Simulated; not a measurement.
# Cu₂Se: crystal structure

Cu₂Se in the orthorhombic space group Cmcm; a = 6.232 Å, b = 5.460 Å and c = 5.398 Å. Cell and atoms were relaxed with PBEsol.

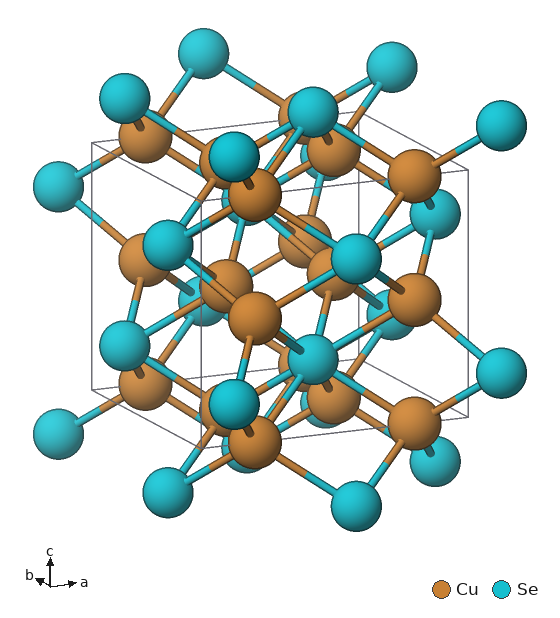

The frame is the conventional cell. Atoms beyond the cell are drawn where they complete the neighbours of those inside.

**How many Se atoms surround each Cu, and how far away?** Four Se, 2.47–2.54 Å away.

**And seen from Se: to which atoms is it bound?** To eight Cu.

**Which formula do these two numbers give?** Each Cu has 4 bonds to Se and each Se has 8 to Cu, so there are 4/8 Se for each Cu: Cu₂Se.

The run says nothing on whether this crystal structure is the stable one.

Run time: 40 s on 4 threads of Arm Neoverse V1, shared host (cell relaxation, PBEsol, Cu2Se, 6 atoms, k-mesh 10×10×8, cutoff 420 eV).
